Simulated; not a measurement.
# Collinear magnetic orders of CrTe4Au, part 2 of 2

Wanted: the moments of CrTe4Au and the energy of each order that was tried.

Plane-wave spin-polarised DFT; first run at PBE with U = 3.5 eV on Cr d; each input names its own settings.

So far, largest site moment (μB): step 2 (order 1, typed as ferro +) 3.51; step 3 (run 2 (antiferro q=(0,1/2,0) +−)) 3.51.

In doubt: couplings from runs with rigid moments are approximate, which bears on exchange couplings and what follows from them.

**4. Order 3, typed as antiferro q=(1/2,1/2,0) +−**

Level of this step: PBE with U = 3.5 eV on Cr d; plane-wave spin-polarised DFT, collinear, default PAW files, self-consistent single point.

A self-consistent run from these starting moments shows which magnetic state they lead to.

The shells start from the occupation matrices of the lowest run so far, in the hope that the orders share one orbital state.

This order needs a doubled cell of 12 atoms.

This run holds the same structure in another cell (a 5.608 → 11.216 Å, b 8.083 → 6.913 Å, α 90.0 → 90.9°, γ 90.0 → 35.8°).

Contents of input.yaml:

```yaml
crystal:
  lattice:
    - [11.2157983468, 0.0, 0.0]
    - [5.6078991734, 4.04164281, 0.0]
    - [-0.1448778543, 0.0, 7.5716833563]
  atoms:
    - { symbol: Cr, position: [0.75, 0.5, 0.5], spin: 3.0 }
    - { symbol: Cr, position: [0.25, 0.5, 0.5], spin: -3.0 }
    - { symbol: Te, position: [0.142572345, 0.5, 0.16999537] }
    - { symbol: Te, position: [0.642572345, 0.5, 0.16999537] }
    - { symbol: Te, position: [0.351342635, 0.0, 0.61605974] }
    - { symbol: Te, position: [0.851342635, 0.0, 0.61605974] }
    - { symbol: Te, position: [0.857427655, 0.5, 0.83000463] }
    - { symbol: Te, position: [0.357427655, 0.5, 0.83000463] }
    - { symbol: Te, position: [0.148657365, 0.0, 0.38394026] }
    - { symbol: Te, position: [0.648657365, 0.0, 0.38394026] }
    - { symbol: Au, position: [0.0, 0.0, 0.0] }
    - { symbol: Au, position: [0.5, 0.0, 0.0] }
magnetization:
  spin_polarized: true
kpoints:
  mp_grid: { grid: [4, 8, 4] }
hamiltonian:
  xc: pbe
  hubbard:
    occupation_matrices:
      a0_more:
        matrix:
          - [0.8093, 0.1401, 0.0, -0.0259, 0.0]
          - [0.1401, 0.8705, 0.0, 0.0281, 0.0]
          - [0.0, 0.0, 0.9407, 0.0, -0.0924]
          - [-0.0259, 0.0281, 0.0, 0.9823, 0.0]
          - [0.0, 0.0, -0.0924, 0.0, 0.7602]
      a0_less:
        matrix:
          - [0.1374, -0.081, 0.0, 0.0175, 0.0]
          - [-0.081, 0.1059, 0.0, -0.0104, 0.0]
          - [0.0, 0.0, 0.053, 0.0, 0.0534]
          - [0.0175, -0.0104, 0.0, 0.0345, 0.0]
          - [0.0, 0.0, 0.0534, 0.0, 0.1666]
    sites:
      - { site: 0, l: d, u_eff: 3.5, starting_ns: [{ spin: up, occupation_matrix: a0_more }, { spin: down, occupation_matrix: a0_less }] }
      - { site: 1, l: d, u_eff: 3.5, starting_ns: [{ spin: up, occupation_matrix: a0_less }, { spin: down, occupation_matrix: a0_more }] }
scf:
  occupations: { method: fermi_dirac, width: 0.05 }
  lower_state_search: "off"
checkpoint:
  write: ground.run
  compress: false
  write_wavefunctions: false
  write_every: 100000
```

Started as:

```sh
$ dft run input.yaml --threads 4 --pin off --max-ram 8192MiB --backend cpu --events-out ev --progress --plain --runs-dir out
```

Numbers of over 12 decimals in the logs are rounded to 6 here.

The program printed:

```text
[...]
Crystal: 12 atoms, lattice volume = 343.226 Å³
Basis set: ecut = 420 eV, 6745 PW (Γ)
Bands: 120, of which v1, the nominal top of the filled ones, is band 97 counted from 1 (96 counted from 0)
Symmetry: 4 space group operations
[...]
k-points: 46 of 128
[...]
Starting moments: Σ|m| = 6 μB on 2 of 12 sites
[...]
Free energy (F): -88891.755982 eV
[...]
Internal energy: -88891.740912 eV  (E = F + TS)
E sigma→0 (E₀):  -88891.748447 eV
Entropy (-TS):   -0.015070 eV (-1.256 meV/atom)
Fermi energy:    10.028304 eV
[...]
--- Specified on-site occupations, and those of the state reported ---
  electrons in the specified blocks: 9.7208 specified, 9.7220 found
[...]
Occupation matrices written to <dir>
[key lines of the parts left out:]
SCF converged after 22 iterations
Magnetization: 0.0000 μB (97.0000 up, 97.0000 down)
```

It took 2.4 min on 4 threads of Arm Neoverse V1, shared host; peak memory 3.3 GiB; 9.4 min of CPU time.

Site moment by atom:

```tsv
atom	site moment (μB)
Cr1	3.49
Cr2	-3.49
Te3	0.08
Te4	-0.08
Te5	0.00
Te6	0.00
Te7	-0.08
Te8	0.08
Te9	0.00
Te10	0.00
Au11	0.00
Au12	0.00
```

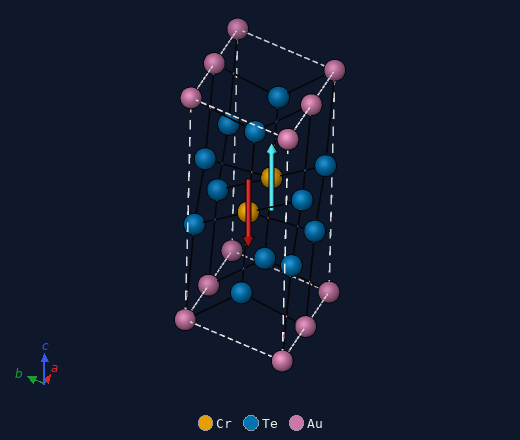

Site moment as arrows, the longest 3.49 μB. Up and down stand for the sign. Arrows give size and sign along the axis of quantisation, drawn up and down the page. The two directions have two colours. Bonds to atoms that aren't drawn are left out. Some periodic images of atoms are drawn too.

The run ends antiferromagnetic, with moments up to 3.49 μB, 4.27 meV an atom above the first run in free energy.

**5. Start 4: antiferro q=(1/2,0,0) +−**

To compare like with like, the orbital state of the lowest run so far is carried over.

The cell is doubled to 12 atoms to hold this order.

This run holds the same structure in another cell (b 6.913 → 4.042 Å, α 90.9 → 90.0°, γ 35.8 → 90.0°).

input.yaml, the sections that differ from step 4:

```yaml
crystal:
  lattice:
    - [11.2157983468, 0.0, 0.0]
    - [0.0, 4.04164281, 0.0]
    - [-0.1448778543, 0.0, 7.5716833563]
  atoms:
    - { symbol: Cr, position: [0.0, 0.5, 0.5], spin: 3.0 }
    - { symbol: Cr, position: [0.5, 0.5, 0.5], spin: -3.0 }
    - { symbol: Te, position: [0.392572345, 0.5, 0.16999537] }
    - { symbol: Te, position: [0.892572345, 0.5, 0.16999537] }
    - { symbol: Te, position: [0.351342635, 0.0, 0.61605974] }
    - { symbol: Te, position: [0.851342635, 0.0, 0.61605974] }
    - { symbol: Te, position: [0.107427655, 0.5, 0.83000463] }
    - { symbol: Te, position: [0.607427655, 0.5, 0.83000463] }
    - { symbol: Te, position: [0.148657365, 0.0, 0.38394026] }
    - { symbol: Te, position: [0.648657365, 0.0, 0.38394026] }
    - { symbol: Au, position: [0.0, 0.0, 0.0] }
    - { symbol: Au, position: [0.5, 0.0, 0.0] }
kpoints:
  mp_grid: { grid: [3, 8, 4] }
# magnetization, hamiltonian, scf, checkpoint: as in step 4
```

The program printed:

```text
[...]
Crystal: 12 atoms, lattice volume = 343.226 Å³
Basis set: ecut = 420 eV, 6747 PW (Γ)
Bands: 120, of which v1, the nominal top of the filled ones, is band 97 counted from 1 (96 counted from 0)
Symmetry: 4 space group operations
[...]
k-points: 35 of 96
[...]
Starting moments: Σ|m| = 6 μB on 2 of 12 sites
[...]
Free energy (F): -88891.920868 eV
[...]
Internal energy: -88891.901571 eV  (E = F + TS)
E sigma→0 (E₀):  -88891.911219 eV
Entropy (-TS):   -0.019297 eV (-1.608 meV/atom)
Fermi energy:    10.063259 eV
[...]
--- Specified on-site occupations, and those of the state reported ---
  electrons in the specified blocks: 9.7208 specified, 9.7290 found
[...]
Occupation matrices written to <dir>
[key lines of the parts left out:]
SCF converged after 17 iterations
Magnetization: -0.0000 μB (97.0000 up, 97.0000 down)
```

It took 85 s on 4 threads; peak memory 2.9 GiB; 5.6 min of CPU time.

The run ends antiferromagnetic, with moments up to 3.55 μB, 9.47 meV an atom below the first run in free energy.

**6. Order 5, typed as antiferro q=(0,1/2,0) +−**

The same order again, its shells started from the orbital state of the lowest run.

Contents of input.yaml:

```yaml
crystal:
  lattice:
    - [5.6078991734, 0.0, 0.0]
    - [0.0, 8.08328562, 0.0]
    - [-0.1448778543, 0.0, 7.5716833563]
  atoms:
    - { symbol: Cr, position: [0.0, 0.25, 0.5], spin: 3.0 }
    - { symbol: Cr, position: [0.0, 0.75, 0.5], spin: -3.0 }
    - { symbol: Te, position: [0.78514469, 0.25, 0.16999537] }
    - { symbol: Te, position: [0.78514469, 0.75, 0.16999537] }
    - { symbol: Te, position: [0.70268527, 0.0, 0.61605974] }
    - { symbol: Te, position: [0.70268527, 0.5, 0.61605974] }
    - { symbol: Te, position: [0.21485531, 0.25, 0.83000463] }
    - { symbol: Te, position: [0.21485531, 0.75, 0.83000463] }
    - { symbol: Te, position: [0.29731473, 0.0, 0.38394026] }
    - { symbol: Te, position: [0.29731473, 0.5, 0.38394026] }
    - { symbol: Au, position: [0.0, 0.0, 0.0] }
    - { symbol: Au, position: [0.0, 0.5, 0.0] }
magnetization:
  spin_polarized: true
kpoints:
  mp_grid: { grid: [6, 4, 4] }
hamiltonian:
  xc: pbe
  hubbard:
    occupation_matrices:
      a0_more:
        matrix:
          - [0.8241, 0.1337, 0.0, -0.0209, 0.0]
          - [0.1337, 0.8726, 0.0, 0.0237, 0.0]
          - [0.0, 0.0, 0.9418, 0.0, -0.0893]
          - [-0.0209, 0.0237, 0.0, 0.9808, 0.0]
          - [0.0, 0.0, -0.0893, 0.0, 0.7636]
      a0_less:
        matrix:
          - [0.1289, -0.0751, 0.0, 0.0193, 0.0]
          - [-0.0751, 0.0973, 0.0, -0.0079, 0.0]
          - [0.0, 0.0, 0.0538, 0.0, 0.054]
          - [0.0193, -0.0079, 0.0, 0.0384, 0.0]
          - [0.0, 0.0, 0.054, 0.0, 0.1633]
    sites:
      - { site: 0, l: d, u_eff: 3.5, starting_ns: [{ spin: up, occupation_matrix: a0_more }, { spin: down, occupation_matrix: a0_less }] }
      - { site: 1, l: d, u_eff: 3.5, starting_ns: [{ spin: up, occupation_matrix: a0_less }, { spin: down, occupation_matrix: a0_more }] }
scf:
  occupations: { method: fermi_dirac, width: 0.05 }
  lower_state_search: "off"
checkpoint:
  write: ground.run
  compress: false
  write_wavefunctions: false
  write_every: 100000
```

The program printed:

```text
[...]
Crystal: 12 atoms, lattice volume = 343.226 Å³
Basis set: ecut = 420 eV, 6751 PW (Γ)
Bands: 120, of which v1, the nominal top of the filled ones, is band 97 counted from 1 (96 counted from 0)
Symmetry: 4 space group operations
[...]
k-points: 42 of 96
[...]
Starting moments: Σ|m| = 6 μB on 2 of 12 sites
[...]
Free energy (F): -88891.818375 eV
[...]
Internal energy: -88891.802453 eV  (E = F + TS)
E sigma→0 (E₀):  -88891.810414 eV
Entropy (-TS):   -0.015922 eV (-1.327 meV/atom)
Fermi energy:    10.070297 eV
[...]
--- Specified on-site occupations, and those of the state reported ---
  electrons in the specified blocks: 9.7292 specified, 9.7208 found
[...]
Occupation matrices written to <dir>
[key lines of the parts left out:]
SCF converged after 17 iterations
Magnetization: 0.0000 μB (97.0000 up, 97.0000 down)
```

Run time: 56 s. Hardware: 4 threads; peak memory 3.1 GiB; 3.6 min of CPU time.

The run ends antiferromagnetic, with moments up to 3.51 μB, 0.934 meV an atom below the first run in free energy.

It ends on the same state as the earlier run of this order.

**7. Run 6 (ferro +)**

An open shell under U can end in several orbital states, so this order is run again from the occupation matrices of the lowest run so far.

Contents of input.yaml:

```yaml
crystal:
  lattice:
    - [5.6078991734, 0.0, 0.0]
    - [0.0, 4.04164281, 0.0]
    - [-0.1448778543, 0.0, 7.5716833563]
  atoms:
    - { symbol: Cr, position: [0.0, 0.5, 0.5], spin: 3.0 }
    - { symbol: Te, position: [0.78514469, 0.5, 0.16999537] }
    - { symbol: Te, position: [0.70268527, 0.0, 0.61605974] }
    - { symbol: Te, position: [0.21485531, 0.5, 0.83000463] }
    - { symbol: Te, position: [0.29731473, 0.0, 0.38394026] }
    - { symbol: Au, position: [0.0, 0.0, 0.0] }
magnetization:
  spin_polarized: true
kpoints:
  mp_grid: { grid: [6, 8, 4] }
hamiltonian:
  xc: pbe
  hubbard:
    occupation_matrices:
      a0_more:
        matrix:
          - [0.8241, 0.1337, 0.0, -0.0209, 0.0]
          - [0.1337, 0.8726, 0.0, 0.0237, 0.0]
          - [0.0, 0.0, 0.9418, 0.0, -0.0893]
          - [-0.0209, 0.0237, 0.0, 0.9808, 0.0]
          - [0.0, 0.0, -0.0893, 0.0, 0.7636]
      a0_less:
        matrix:
          - [0.1289, -0.0751, 0.0, 0.0193, 0.0]
          - [-0.0751, 0.0973, 0.0, -0.0079, 0.0]
          - [0.0, 0.0, 0.0538, 0.0, 0.054]
          - [0.0193, -0.0079, 0.0, 0.0384, 0.0]
          - [0.0, 0.0, 0.054, 0.0, 0.1633]
    sites:
      - { site: 0, l: d, u_eff: 3.5, starting_ns: [{ spin: up, occupation_matrix: a0_more }, { spin: down, occupation_matrix: a0_less }] }
scf:
  occupations: { method: fermi_dirac, width: 0.05 }
  lower_state_search: "off"
checkpoint:
  write: ground.run
  compress: false
  write_wavefunctions: false
  write_every: 100000
```

The program printed:

```text
[...]
Crystal: 6 atoms, lattice volume = 171.613 Å³
Basis set: ecut = 420 eV, 3389 PW (Γ)
Bands: 60, of which v1, the nominal top of the filled ones, is band 49 counted from 1 (48 counted from 0)
Symmetry: 4 space group operations
[...]
k-points: 70 of 192
[...]
Starting moments: Σ|m| = 3 μB on 1 of 6 sites
[...]
Free energy (F): -44445.903585 eV
[...]
Internal energy: -44445.893897 eV  (E = F + TS)
E sigma→0 (E₀):  -44445.898741 eV
Entropy (-TS):   -0.009688 eV (-1.615 meV/atom)
Fermi energy:    10.009534 eV
[...]
--- Specified on-site occupations, and those of the state reported ---
  electrons in the specified blocks: 4.8646 specified, 4.8655 found
[...]
Occupation matrices written to <dir>
[key lines of the parts left out:]
SCF converged after 18 iterations
Magnetization: 3.0790 μB (50.0395 up, 46.9605 down)
```

Run time: 46 s. Hardware: 4 threads; peak memory 1.4 GiB.

The run ends ferromagnetic, with moments up to 3.51 μB.

It ends on the same state as the earlier run of this order.

**8. Run 7 (antiferro q=(1/2,1/2,0) +−)**

The same order again, its shells started from the orbital state of the lowest run.

Contents of input.yaml:

```yaml
crystal:
  lattice:
    - [11.2157983468, 0.0, 0.0]
    - [5.6078991734, 4.04164281, 0.0]
    - [-0.1448778543, 0.0, 7.5716833563]
  atoms:
    - { symbol: Cr, position: [0.75, 0.5, 0.5], spin: 3.0 }
    - { symbol: Cr, position: [0.25, 0.5, 0.5], spin: -3.0 }
    - { symbol: Te, position: [0.142572345, 0.5, 0.16999537] }
    - { symbol: Te, position: [0.642572345, 0.5, 0.16999537] }
    - { symbol: Te, position: [0.351342635, 0.0, 0.61605974] }
    - { symbol: Te, position: [0.851342635, 0.0, 0.61605974] }
    - { symbol: Te, position: [0.857427655, 0.5, 0.83000463] }
    - { symbol: Te, position: [0.357427655, 0.5, 0.83000463] }
    - { symbol: Te, position: [0.148657365, 0.0, 0.38394026] }
    - { symbol: Te, position: [0.648657365, 0.0, 0.38394026] }
    - { symbol: Au, position: [0.0, 0.0, 0.0] }
    - { symbol: Au, position: [0.5, 0.0, 0.0] }
magnetization:
  spin_polarized: true
kpoints:
  mp_grid: { grid: [4, 8, 4] }
hamiltonian:
  xc: pbe
  hubbard:
    occupation_matrices:
      a0_more:
        matrix:
          - [0.8241, 0.1337, 0.0, -0.0209, 0.0]
          - [0.1337, 0.8726, 0.0, 0.0237, 0.0]
          - [0.0, 0.0, 0.9418, 0.0, -0.0893]
          - [-0.0209, 0.0237, 0.0, 0.9808, 0.0]
          - [0.0, 0.0, -0.0893, 0.0, 0.7636]
      a0_less:
        matrix:
          - [0.1289, -0.0751, 0.0, 0.0193, 0.0]
          - [-0.0751, 0.0973, 0.0, -0.0079, 0.0]
          - [0.0, 0.0, 0.0538, 0.0, 0.054]
          - [0.0193, -0.0079, 0.0, 0.0384, 0.0]
          - [0.0, 0.0, 0.054, 0.0, 0.1633]
    sites:
      - { site: 0, l: d, u_eff: 3.5, starting_ns: [{ spin: up, occupation_matrix: a0_more }, { spin: down, occupation_matrix: a0_less }] }
      - { site: 1, l: d, u_eff: 3.5, starting_ns: [{ spin: up, occupation_matrix: a0_less }, { spin: down, occupation_matrix: a0_more }] }
scf:
  occupations: { method: fermi_dirac, width: 0.05 }
  lower_state_search: "off"
checkpoint:
  write: ground.run
  compress: false
  write_wavefunctions: false
  write_every: 100000
```

The program printed:

```text
[...]
Crystal: 12 atoms, lattice volume = 343.226 Å³
Basis set: ecut = 420 eV, 6745 PW (Γ)
Bands: 120, of which v1, the nominal top of the filled ones, is band 97 counted from 1 (96 counted from 0)
Symmetry: 4 space group operations
[...]
k-points: 46 of 128
[...]
Starting moments: Σ|m| = 6 μB on 2 of 12 sites
[...]
Free energy (F): -88891.755982 eV
[...]
Internal energy: -88891.740912 eV  (E = F + TS)
E sigma→0 (E₀):  -88891.748447 eV
Entropy (-TS):   -0.015069 eV (-1.256 meV/atom)
Fermi energy:    10.028285 eV
[...]
--- Specified on-site occupations, and those of the state reported ---
  electrons in the specified blocks: 9.7292 specified, 9.7220 found
[...]
Occupation matrices written to <dir>
[key lines of the parts left out:]
SCF converged after 17 iterations
Magnetization: 0.0000 μB (97.0000 up, 97.0000 down)
```

Elapsed: 2 min, on 4 threads; peak memory 3.3 GiB; 7.7 min of CPU time.

The run ends antiferromagnetic, with moments up to 3.49 μB, 4.27 meV an atom above the first run in free energy.

It ends on the same state as the earlier run of this order.

**9. The states side by side**

Lowest of the starts tried; no proof of the ground state. Ranking, by row:

```tsv
typed order	final state	order kept	energy over the lowest (meV an atom)	energy (meV a magnetic atom)	largest moment (μB)	net moment (μB a cell)	atoms
antiferro q=(1/2,0,0) +-	antiferromagnetic	yes	0	0	3.554	0	12
antiferro q=(0,1/2,0) +-	antiferromagnetic	yes	8.541	51.25	3.512	0	12
ferro +	ferromagnetic	yes	9.475	56.85	3.506	3.079	6
antiferro q=(1/2,1/2,0) +-	antiferromagnetic	yes	13.74	82.44	3.495	0	12
```

**10. Against a Heisenberg model**

Couplings from a run on the lowest state (rigid moments), the nearest shells, then any above a tenth of the largest J:

```tsv
pair	distance (Å)	mean J (meV)	range within the shell (meV)
Cr–Cr	4.04	5.90	0
Cr–Cr	5.61	-1.77	0
Cr–Cr	6.91	-4.88	0
Cr–Cr	7.57	-0.161	0
Cr–Cr	8.08	0.492	0
Cr–Cr	8.58	-0.392	0
Cr–Cr	9.34	-1.29	0
Cr–Cr	9.51	-0.173	0
```

With E = −Σ J e·e over ordered pairs, summed pair by pair out to 11.22 Å, the orders cost (meV a magnetic atom):

```tsv
typed order	self-consistent	from the couplings
antiferro q=(1/2,0,0) +-	0.0	0.0
antiferro q=(0,1/2,0) +-	51.2	31.8
ferro +	56.8	49.5
antiferro q=(1/2,1/2,0) +-	82.4	58.6
```

**11. Results**

* lowest state found: antiferromagnetic (typed antiferro q=(1/2,0,0) +−)
* largest site moment in that state: 3.55 μB
* net moment a cell in that state: 0 μB
* next state: antiferromagnetic, 51.2 meV a magnetic atom higher

Of the runs that finished, the antiferromagnetic state from the start «antiferro q=(1/2,0,0) +−» lies lowest, with moments up to 3.55 μB, 51 meV a magnetic atom below the next, another antiferromagnetic state. The moments on Cr change by no more than 2 % between the orders, so they keep their size. The couplings rank the orders as the self-consistent runs do; the largest miss is 23.8 meV, on an order at 82.4 meV.

Caveats: The k meshes of the cells are not all equivalent, which blurs small differences. Only free energies at a smearing of 0.05 eV are compared; with states at the Fermi level the differences shift at zero width. Only 4 distinct collinear end states were compared; further patterns, canted and longer-period orders are not in the ranking. The cell is a computed entry of a database, at its computed volume; whether it is the phase that this substance takes at low temperature was not checked, so the results belong to this structure alone. The program's own search for lower states was off in the run that this rests on. This state has no gap, for one spin at least. Whether the real crystal is a metal was not checked: correlation or a distortion that this level or cell lacks can open a gap in such compounds, and a U can create order in a metal.

[Logs and program files are shortened in this print: banners, set-up blocks, solver, clock and traceback lines can be left out without a mark of their own.]

[Logs are printed without paths, hosts, clocks, repeated set-up lines and the standing remarks that a program may print on its own settings, such as how far it seeks lower states.]

[Hosts, paths, dates, database ids (printed as entryN), source tags and the programs' standing remarks are cut or masked in the printed files.]

[Where a cell is said to come from a database of computed structures, the database is the Materials Project.]
